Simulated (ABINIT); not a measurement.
Run report: CsPbBr₃, G0W0 calculation (part 1 of 3)

System: CsPbBr₃ (5 atoms in the cell).
Method: Kohn-Sham DFT of a periodic cell, LDA, HGH LDA, G0W0, no spin polarisation (ABINIT 10.8.3).

The structure derives from an entry of the Crystallography Open Database.

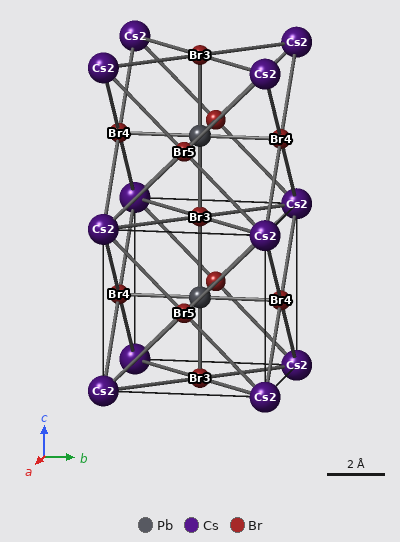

Fig. 1: The structure as given in the input (ball-and-stick view of the cell of the calculation, repeated 1 × 1 × 2, seen slightly off an axis; atoms are numbered from 1 in the order of the input).

**The input**
```
# Datasets
ndtset 4

# Pseudopotentials
pp_dirpath "./"
pseudos "Pb.hgh, Cs.hgh, Br.hgh"

# Structure
acell 11.0926923516 11.0926923516 11.0926923516
rprim
     1.0000000000     0.0000000000     0.0000000000
     0.0000000000     1.0000000000     0.0000000000
     0.0000000000     0.0000000000     1.0000000000
ntypat 3
znucl 82 55 35
natom 5
typat 1 2 3 3 3
xred
            1/2            1/2            1/2
            0.0            0.0            0.0
            1/2            1/2            0.0
            1/2            0.0            1/2
            0.0            1/2            1/2

# Plane-wave basis
ecut 870.764360 eV

# k points
kptopt 1
ngkpt 4 4 4
nshiftk 1
shiftk 0.0 0.0 0.0
istwfk *1

# Exchange and correlation
ixc 7

# Bands and occupations
occopt 1

# SCF cycle
nstep 80
diemac 6.0

# Output
iomode 3
prteig 0
prtebands 0

# Dataset 1: ground state
nband1 13
tolvrs1 1.0e-12
prtden1 1
prtwf1 0

# Dataset 2: empty bands at fixed density
iscf2 -2
getden2 1
nband2 111
nbdbuf2 10
tolwfr2 1.0e-12
nstep2 120
prtden2 0

# Dataset 3: screening
optdriver3 3
getwfk3 2
nband3 101
ecuteps3 3.0
ecutwfn3 19.0
inclvkb3 2
gwcalctyp3 2
nfreqim3 6
nfreqre3 16
freqremax3 30.0 eV

# Dataset 4: self-energy
optdriver4 4
getwfk4 2
nband4 101
ecuteps4 3.0
ecutsigx4 32.0
ecutwfn4 32.0
symsigma4 1
getscr4 3
gwcalctyp4 2
gw_qprange4 0
```

Launched with:
```bash
mpirun --bind-to none -np 4 abinit run.abi > log 2>&1
```

**What the program printed**
```
.Version 10.8.3 of ABINIT
 DATASET    1 : space group Pm -3 m (#221); Bravais cP (primitive cubic)
================================================================================
 Values of the parameters that define the memory need for DATASET  1.
     intxc =       0    ionmov =       0      iscf =       7    lmnmax =       6
     lnmax =       6     mgfft =      60  mpssoang =       3    mqgrid =    3001
     natom =       5  nloc_mem =       1    nspden =       1   nspinor =       1
    nsppol =       1      nsym =      48    n1xccc =       0    ntypat =       3
    occopt =       1   xclevel =       1
       mpw =       11826          nfft =      216000          nkpt =          10
================================================================================
================================================================================

 DATASET    2 : space group Pm -3 m (#221); Bravais cP (primitive cubic)
================================================================================
 Values of the parameters that define the memory need for DATASET  2.
     intxc =       0    ionmov =       0      iscf =      -2    lmnmax =       6
     lnmax =       6     mgfft =      60  mpssoang =       3    mqgrid =    3001
     natom =       5  nloc_mem =       1    nspden =       1   nspinor =       1
    nsppol =       1      nsym =      48    n1xccc =       0    ntypat =       3
    occopt =       1   xclevel =       1
       mpw =       11826          nfft =      216000          nkpt =          10
================================================================================
================================================================================

 DATASET    3 : space group Pm -3 m (#221); Bravais cP (primitive cubic)
================================================================================
 Values of the parameters that define the memory need for DATASET  3.
     intxc =       0    ionmov =       0      iscf =       7    lmnmax =       6
     lnmax =       6     mgfft =      45  mpssoang =       3    mqgrid =    3001
     natom =       5  nloc_mem =       1    nspden =       1   nspinor =       1
    nsppol =       1      nsym =      48    n1xccc =       0    ntypat =       3
    occopt =       1   xclevel =       1
       mpw =        5449          nfft =       91125          nkpt =          10
================================================================================
================================================================================

 DATASET    4 : space group Pm -3 m (#221); Bravais cP (primitive cubic)
================================================================================
 Values of the parameters that define the memory need for DATASET  4.
     intxc =       0    ionmov =       0      iscf =       7    lmnmax =       6
     lnmax =       6     mgfft =      60  mpssoang =       3    mqgrid =    3001
     natom =       5  nloc_mem =       1    nspden =       1   nspinor =       1
    nsppol =       1      nsym =      48    n1xccc =       0    ntypat =       3
    occopt =       1   xclevel =       1
       mpw =       11826          nfft =      216000          nkpt =          10
================================================================================
================================================================================

--------------------------------------------------------------------------------
------------- Echo of variables that govern the present computation ------------
--------------------------------------------------------------------------------
 -outvars: echo values of preprocessed input variables --------
            acell      1.1092692352E+01  1.1092692352E+01  1.1092692352E+01 Bohr
              amu      2.07200000E+02  1.32905430E+02  7.99040000E+01
           diemac      6.00000000E+00
             ecut1     3.20000000E+01 Hartree
             ecut2     3.20000000E+01 Hartree
             ecut3     1.90000000E+01 Hartree
             ecut4     3.20000000E+01 Hartree
          ecuteps1     0.00000000E+00 Hartree
          ecuteps2     0.00000000E+00 Hartree
          ecuteps3     3.00000000E+00 Hartree
          ecuteps4     3.00000000E+00 Hartree
         ecutsigx1     0.00000000E+00 Hartree
         ecutsigx2     0.00000000E+00 Hartree
         ecutsigx3     0.00000000E+00 Hartree
         ecutsigx4     3.20000000E+01 Hartree
          ecutwfn1     0.00000000E+00 Hartree
          ecutwfn2     0.00000000E+00 Hartree
          ecutwfn3     1.90000000E+01 Hartree
          ecutwfn4     3.20000000E+01 Hartree
        freqremax1     0.00000000E+00 Hartree
        freqremax2     0.00000000E+00 Hartree
        freqremax3     1.10247967E+00 Hartree
        freqremax4     0.00000000E+00 Hartree
           getden1          0
           getden2          1
           getden3          0
           getden4          0
           getscr1          0
           getscr2          0
           getscr3          0
           getscr4          3
           getwfk1          0
           getwfk2          0
           getwfk3          2
           getwfk4          2
        gwcalctyp1          0
        gwcalctyp2          0
        gwcalctyp3          2
        gwcalctyp4          2
             iscf1          7
             iscf2         -2
             iscf3          7
             iscf4          7
              ixc           7
           jdtset        1    2    3    4
         kptrlatt        4    0    0      0    4    0      0    0    4
          kptrlen      4.43707694E+01
            natom           5
            nband1         13
            nband2        111
            nband3        101
            nband4        101
           nbdbuf1          0
           nbdbuf2         10
           nbdbuf3          0
           nbdbuf4          0
           ndtset           4
          nfreqim1         -1
          nfreqim2         -1
          nfreqim3          6
          nfreqim4         -1
          nfreqre1         -1
          nfreqre2         -1
          nfreqre3         16
          nfreqre4         -1
            ngfft1         60      60      60
            ngfft2         60      60      60
            ngfft3         45      45      45
            ngfft4         60      60      60
             nkpt          10
           npweps1          0
           npweps2          0
           npweps3        341
           npweps4        341
          npwsigx1          0
          npwsigx2          0
          npwsigx3          0
          npwsigx4      11753
            nstep1         80
            nstep2        120
            nstep3         80
            nstep4         80
             nsym          48
           ntypat           3
        optdriver1          0
        optdriver2          0
        optdriver3          3
        optdriver4          4
           prtden1          1
           prtden2          0
           prtden3          1
           prtden4          1
        prtebands           0
           prteig           0
            prtwf1          0
            prtwf2          1
            prtwf3          1
            prtwf4          1
          spgroup         221
           tolvrs1     1.00000000E-12
           tolvrs2     0.00000000E+00
           tolvrs3     0.00000000E+00
           tolvrs4     0.00000000E+00
           tolwfr1     0.00000000E+00
           tolwfr2     1.00000000E-12
           tolwfr3     0.00000000E+00
           tolwfr4     0.00000000E+00
            typat      1  2  3  3  3
           xangst      2.9349999980E+00  2.9349999980E+00  2.9349999980E+00
                       0.0000000000E+00  0.0000000000E+00  0.0000000000E+00
                       2.9349999980E+00  2.9349999980E+00  0.0000000000E+00
                       2.9349999980E+00  0.0000000000E+00  2.9349999980E+00
                       0.0000000000E+00  2.9349999980E+00  2.9349999980E+00
            xcart      5.5463461758E+00  5.5463461758E+00  5.5463461758E+00
                       0.0000000000E+00  0.0000000000E+00  0.0000000000E+00
                       5.5463461758E+00  5.5463461758E+00  0.0000000000E+00
                       5.5463461758E+00  0.0000000000E+00  5.5463461758E+00
                       0.0000000000E+00  5.5463461758E+00  5.5463461758E+00
             xred      5.0000000000E-01  5.0000000000E-01  5.0000000000E-01
                       0.0000000000E+00  0.0000000000E+00  0.0000000000E+00
                       5.0000000000E-01  5.0000000000E-01  0.0000000000E+00
                       5.0000000000E-01  0.0000000000E+00  5.0000000000E-01
                       0.0000000000E+00  5.0000000000E-01  5.0000000000E-01
            znucl       82.00000   55.00000   35.00000

================================================================================

 chkinp: Checking input parameters for consistency, jdtset=   1.

 chkinp: Checking input parameters for consistency, jdtset=   2.

 chkinp: Checking input parameters for consistency, jdtset=   3.

 chkinp: Checking input parameters for consistency, jdtset=   4.

================================================================================
== DATASET  1 ==================================================================

--- !DatasetInfo
iteration_state: {dtset: 1, }
dimensions: {natom: 5, nkpt: 10, mband: 13, nsppol: 1, nspinor: 1, nspden: 1, mpw: 11826, }
cutoff_energies: {ecut:  32.0, pawecutdg:  -1.0, }
electrons: {nelect:   2.60000000E+01, charge:   0.00000000E+00, occopt:   1.00000000E+00, tsmear:   1.00000000E-02, }
meta: {optdriver: 0, ionmov: 0, optcell: 0, iscf: 7, paral_kgb: 0, }
...

 Exchange-correlation functional for the present dataset will be:
  LDA: Perdew-Wang 92 LSD fit to Ceperley-Alder data - ixc=7
  J.P.Perdew and Y.Wang, PRB 45, 13244 (1992)

 Real(R)+Recip(G) space primitive vectors, cartesian coordinates (Bohr,Bohr^-1):
 R(1)= 11.0926924  0.0000000  0.0000000  G(1)=  0.0901494  0.0000000  0.0000000
 R(2)=  0.0000000 11.0926924  0.0000000  G(2)=  0.0000000  0.0901494  0.0000000
 R(3)=  0.0000000  0.0000000 11.0926924  G(3)=  0.0000000  0.0000000  0.0901494
 Unit cell volume ucvol=  1.3649317E+03 bohr^3
 Angles (23,13,12)=  9.00000000E+01  9.00000000E+01  9.00000000E+01 degrees

 getcut: wavevector=  0.0000  0.0000  0.0000  ngfft=  60  60  60
         ecut(hartree)=     32.000   => boxcut(ratio)=   2.12410

--- Pseudopotential description ------------------------------------------------
- pspini: atom type   1  psp file is ./Pb.hgh
  82.00000   4.00000     10605                znucl, zion, pspdat
    3    1    2    0      2001   0.00000      pspcod,pspxc,lmax,lloc,mmax,r2well

 pspatm : COMMENT -
  the projectors are not normalized,
  so that the KB energies are not consistent with
  definition in PRB44, 8503 (1991).
  However, this does not influence the results obtained hereafter.

- pspini: atom type   2  psp file is ./Cs.hgh
  55.00000   1.00000     10605                znucl, zion, pspdat
    3    1    2    0      2001   0.00000      pspcod,pspxc,lmax,lloc,mmax,r2well

 pspatm : COMMENT -
  the projectors are not normalized,
  so that the KB energies are not consistent with
  definition in PRB44, 8503 (1991).
  However, this does not influence the results obtained hereafter.

- pspini: atom type   3  psp file is ./Br.hgh
  35.00000   7.00000     10605                znucl, zion, pspdat
    3    1    2    0      2001   0.00000      pspcod,pspxc,lmax,lloc,mmax,r2well

 pspatm : COMMENT -
  the projectors are not normalized,
  so that the KB energies are not consistent with
  definition in PRB44, 8503 (1991).
  However, this does not influence the results obtained hereafter.

   1.41467817E+03                                ecore*ucvol(ha*bohr**3)
--------------------------------------------------------------------------------

================================================================================

--- !BeginCycle
iteration_state: {dtset: 1, }
solver: {iscf: 7, nstep: 80, nline: 4, wfoptalg: 0, }
tolerances: {tolvrs: 1.00E-12, }
...

     iter   Etot(hartree)      deltaE(h)  residm     vres2
 ETOT  1  -44.119964417725    -4.412E+01 7.663E-02 2.331E+03
 ETOT  2  -44.462418878403    -3.425E-01 4.154E-05 1.559E+02
 ETOT  3  -44.487196018859    -2.478E-02 3.016E-04 2.062E+01
 ETOT  4  -44.488396757826    -1.201E-03 1.504E-05 2.009E+00
 ETOT  5  -44.488581170581    -1.844E-04 4.312E-06 1.988E-01
 ETOT  6  -44.488593154132    -1.198E-05 8.541E-08 6.786E-03
 ETOT  7  -44.488593533687    -3.796E-07 3.048E-09 1.218E-04
 ETOT  8  -44.488593539261    -5.574E-09 8.767E-11 4.016E-06
 ETOT  9  -44.488593539487    -2.261E-10 4.208E-12 6.503E-08
 ETOT 10  -44.488593539493    -5.954E-12 2.135E-13 2.983E-10
 ETOT 11  -44.488593539496    -2.942E-12 7.003E-15 1.845E-12
 ETOT 12  -44.488593539499    -2.366E-12 6.957E-16 1.512E-14

 At SCF step   12       vres2   =  1.51E-14 < tolvrs=  1.00E-12 =>converged.

 Cartesian components of stress tensor (hartree/bohr^3)
  sigma(1 1)=  4.26853931E-05  sigma(3 2)=  0.00000000E+00
  sigma(2 2)=  4.26853931E-05  sigma(3 1)=  0.00000000E+00
  sigma(3 3)=  4.26853931E-05  sigma(2 1)=  0.00000000E+00
```

The ABINIT run behind this (5 atoms in its input) needed 8.6 min on 4 MPI ranks of Arm Neoverse V2. The host was shared, so the time is rough.
